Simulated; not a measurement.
## Single-point calculation, with input and output: Be

- system: Be (P6₃/mmc, 8 atoms in the cell)
- method: DFT PBE, scalar-relativistic, plane waves, PAW, no spin polarisation

The structure derives from an entry of the Crystallography Open Database. It belongs to a series of runs on one base structure; here: the host in the larger cell, on the changed cell's mesh. Figures and captions count atoms from 1; the log counts them from 0 in places.

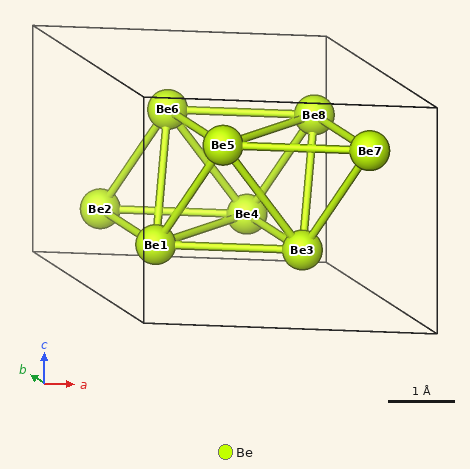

**Figure 1.** The structure as given in the input (ball-and-stick view of the cell of the calculation, seen slightly off an axis; atoms are numbered from 1 in the order of the input). Near neighbours in the crystal (not all of them lie inside the picture): Be has 12 Be at 2.21 to 2.26 Å.

**Summary**

```tsv
quantity	value
outcome	converged
space group (tolerance 0.01 Å)	P6₃/mmc (194)
electrons treated	16
free energy	−742.1534 eV
Fermi energy	8.490 eV
gap on the k-point mesh	none (metallic)
pressure	−0.05 GPa
largest force (length of the vector)	under 0.001 eV/Å
hardware	2 threads of Intel Xeon @ 2.90GHz (Ice Lake), 16 GiB of memory available, shared host
wall time	0.99 s (CPU time 1.8 s)
peak memory	0.39 GiB
```

**The input**
```yaml
crystal:
  lattice:
    - [4.5203512978, 0.0, 0.0]
    - [-2.2601756489, 3.9147390579, 0.0]
    - [0.0, 0.0, 3.5731252969]
  atoms:
    - { symbol: Be, position: [0.1666666667, 0.3333333333, 0.25] }
    - { symbol: Be, position: [0.1666666667, 0.8333333333, 0.25] }
    - { symbol: Be, position: [0.6666666667, 0.3333333333, 0.25] }
    - { symbol: Be, position: [0.6666666667, 0.8333333333, 0.25] }
    - { symbol: Be, position: [0.3333333333, 0.1666666667, 0.75] }
    - { symbol: Be, position: [0.3333333333, 0.6666666667, 0.75] }
    - { symbol: Be, position: [0.8333333333, 0.1666666667, 0.75] }
    - { symbol: Be, position: [0.8333333333, 0.6666666667, 0.75] }
basis:
  ecutwfc: 420
kpoints:
  mp_grid: { grid: [6, 6, 8] }
hamiltonian:
  xc: pbe
scf:
  occupations: { method: gaussian, width: 0.1 }
output:
  forces: true
  stress: true
  eigenvalues: true
```

Run as:
```bash
dft run input.yaml --threads 2 --pin off --max-ram 5120MiB --backend cpu --events-out ev --progress --plain --runs-dir out
```

**Log**
```
Engine: dft, x86_64-unknown-linux-gnu
Pseudopotentials: kind: paw
Pseudopotential: Be, paw, valence charge 2, recommended cutoff 420 eV (normal), Be.paw
Functional definition: PBE
  parameter kappa = 0.804
  parameter beta = 0.06672455060314922
  exchange = pbe_x(kappa = kappa, mu = beta*pi^2/3)
  correlation = pbe_c(beta = beta)
Crystal: 8 atoms, lattice volume = 63.230 Å³
Basis set: ecut = 420 eV, 1229 PW (Γ), exchange–correlation on 64×64×48 points (8 copies of the dense FFT grid, shifted against one another)
Bands: 16, of which v1, the nominal top of the filled ones, is band 8 counted from 1 (7 counted from 0)
Symmetry: 96 space group operations
Space group: P63/mmc (ITA 194), of the structure as read, at distance tolerance 4.0e-5 Å
k-points: 35 of 288
Non-local potential: Be, projectors of the file, l = 0: 2, l = 1: 2, l = 2: 1
PAW form: soft (Blöchl's): semilocal exchange-correlation on the pseudo side does not see the compensation charge
PAW one-centre angular grid: Be, 110 points (default); XC on 64 Gauss nodes
Initial density: superposition of atomic densities (neutral atoms: chi_scale 0, normalization atom), corrected by the library's trained network
Initial wavefunctions: pseudopotential atomic-orbital guess
Functional: x = pbe(κ = 0.804, μ = 0.2195149727645171), c = pbe(β = 0.06672455060314922)
SCF iter   1: F=—  HF=-742.153203 eV  |F-HF|=—  |Δ(HF+E_count)|=         —  Δρ=1.26e-3  dr2=7.11e-4  ethr=1.77e-3  ⟨swp⟩=5.3  Hψ=3028  notcnv=0  defer=9
preconditioner: auto → none  [insulator: Δε(μ)=0.505 eV  Ē_g=9.457 eV  σ=0.100 eV  W_gap=0.53  n_scr=8 (ndim 8)  ℏωp=18.7 eV  f_vac=0.000  D(μ)=0.50/eV (n_scr^D=0)  ε∞_Penn≈4.9]
SCF iter   2: F=—  HF=-742.153180 eV  |F-HF|=—  |Δ(HF+E_count)|=   2.31e-5  Δρ=6.06e-4  dr2=1.62e-4  ethr=4.45e-6  ⟨swp⟩=1.5  Hψ=899  notcnv=0  defer=11
SCF iter   3: F=—  HF=-742.153093 eV  |F-HF|=—  |Δ(HF+E_count)|=   8.68e-5  Δρ=1.51e-5  dr2=7.56e-8  ethr=1.01e-6  ⟨swp⟩=1.0  Hψ=471  notcnv=0  defer=5
automatic band count: iteration 3 solves 15 bands in place of 16: the levels show a gap, and the empty bands left out lie too high to hold charge; the band table lists the bands solved (type scf.n_extra_bands for more)
SCF iter   4: F=—  HF=-742.153392 eV  |F-HF|=—  |Δ(HF+E_count)|=   2.98e-4  Δρ=4.13e-6  dr2=6.06e-9  ethr=4.73e-10  ⟨swp⟩=3.9  Hψ=2165  notcnv=0
iter 5 did not close the SCF: its close was put off for the readings that it lacked (scf_convergence_deferred on its scf_iter line)
SCF iter   5: F=-742.153392 eV  HF=-742.153392 eV  |F-HF|=7.70e-11  |Δ(HF+E_count)|=   1.46e-9  Δρ=7.01e-7  dr2=1.30e-10  ethr=3.79e-11  ⟨swp⟩=1.0  Hψ=471  notcnv=0
SCF iter   6: F=-742.153392 eV  HF=-742.153392 eV  |F-HF|=3.41e-13  |Δ(HF+E_count)|=  8.13e-11  Δρ=2.55e-8  dr2=1.90e-13  ethr=1.00e-12  ⟨swp⟩=1.0  Hψ=1156  notcnv=0
SCF 1 converged in 6 iterations: F = -742.153392 eV  dr2 = 1.90e-13
  greatest PAW one-centre occupation: 0.360 electrons in one spin orbital (limit 2), on the Be atom at site 7 (counted from 0), in its partial waves of l = 0
```

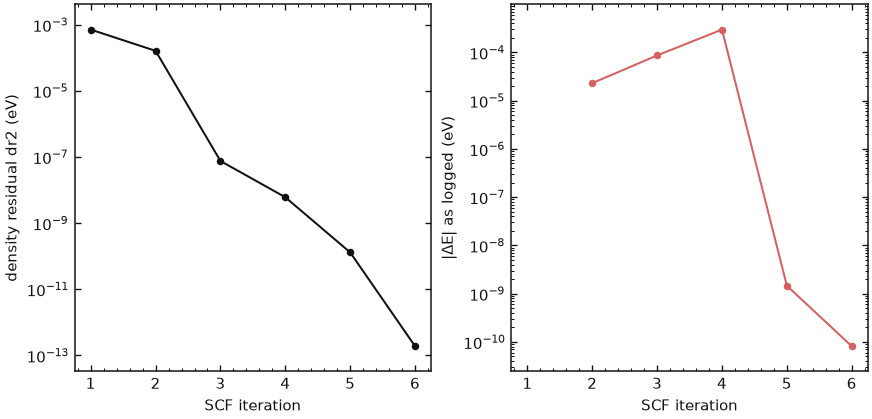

**Figure 2.** Convergence of the self-consistent field: density residual dr2 and size of the energy change against the SCF iteration. The residual falls at every step.

```
SCF converged after 6 iterations
Free energy (F): -742.153392 eV
Harris-Foulkes:  -742.153392 eV  (|F-HF|=3.41e-13)
Internal energy: -742.150864 eV  (E = F + TS)
E sigma→0 (E₀):  -742.152128 eV
Entropy (-TS):   -0.002528 eV (-0.316 meV/atom)
Fermi energy:    8.489560 eV
--- Per-component energies (eV) ---
  E_band       = 49.112799
  E_kinetic    = 168.307560
  E_local      = 22.730821  (includes V_loc(G=0)·N_el)
  E_nonlocal   = 35.511506
  E_hartree    = 0.321517
  E_xc         = -158.424909
  E_vxc        = -166.667758  (∫ρ·V_xc dr)
  E_paw        = -476.595830  (= ΣΔE_a)
  E_vpaw       = -11.412359  (= ΣTr[D̂ρ^β])
  E_aug_tail   = -0.000006  (compensation charges beyond the density's cutoff)
  E_ewald      = -334.001523
  E_smearing   = -0.002528  (= −TS)
  E_closure    = -0.000000  (closes the sum)
  Σ components = -742.153392   (vs F -742.153392, Δ=0.00e0)
--- Forces (eV/Å), atoms counted from 1 ---
  atom   1  Be     0.00000000     0.00000000    -0.00000000
  atom   2  Be     0.00000000     0.00000000    -0.00000000
  atom   3  Be    -0.00000000     0.00000000    -0.00000000
  atom   4  Be    -0.00000000     0.00000000    -0.00000000
  atom   5  Be     0.00000000    -0.00000000     0.00000000
  atom   6  Be    -0.00000000    -0.00000000     0.00000000
  atom   7  Be     0.00000000    -0.00000000     0.00000000
  atom   8  Be     0.00000000    -0.00000000     0.00000000
  max |Σ_I F_I| component: 7.52e-17 eV/Å
--- Stress (GPa, compression-positive) ---
        0.465080       0.000000      -0.000000
        0.000000       0.465080      -0.000000
       -0.000000      -0.000000      -1.085185
  P = ⅓ Tr σ = -0.0517 GPa (-0.517 kbar)
--- Band table (eV; the first three rows and the last of 35) ---
  k-point 0: bands = ["-3.2214", "3.1336", "3.1336", "3.1336", "3.6486", "5.0092", "5.0092", "5.0092", "9.1739", "11.7552", "11.7552", "11.7552", "14.6088", "14.6088", "14.6088"]
  k-point 1: bands = ["-3.0866", "2.9110", "3.2449", "3.2449", "3.2449", "5.0122", "5.0122", "5.0122", "10.2254", "11.3742", "11.3742", "11.3742", "12.7155", "12.7155", "12.7155"]
  k-point 2: bands = ["-2.6823", "1.5068", "3.5621", "3.5621", "3.5621", "4.9900", "4.9900", "4.9900", "10.6109", "10.6109", "10.6109", "11.1230", "11.1230", "11.1230", "12.5631"]
  k-point 34: bands = ["1.3533", "1.3533", "1.3533", "1.3533", "1.3533", "1.3533", "7.0178", "7.0178", "8.4975", "8.4975", "14.4434", "14.4434", "16.8330", "16.8330", "16.8330"]
```

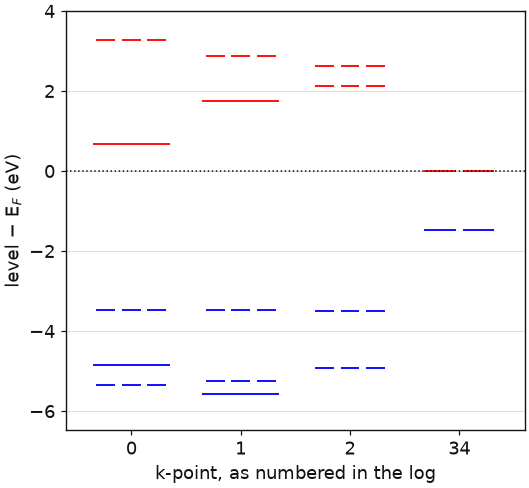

**Figure 3.** Kohn–Sham levels near the Fermi level (dotted) at the few k-points that the log prints; levels within 0.02 eV of each other stand side by side. The system is metallic on the full mesh.
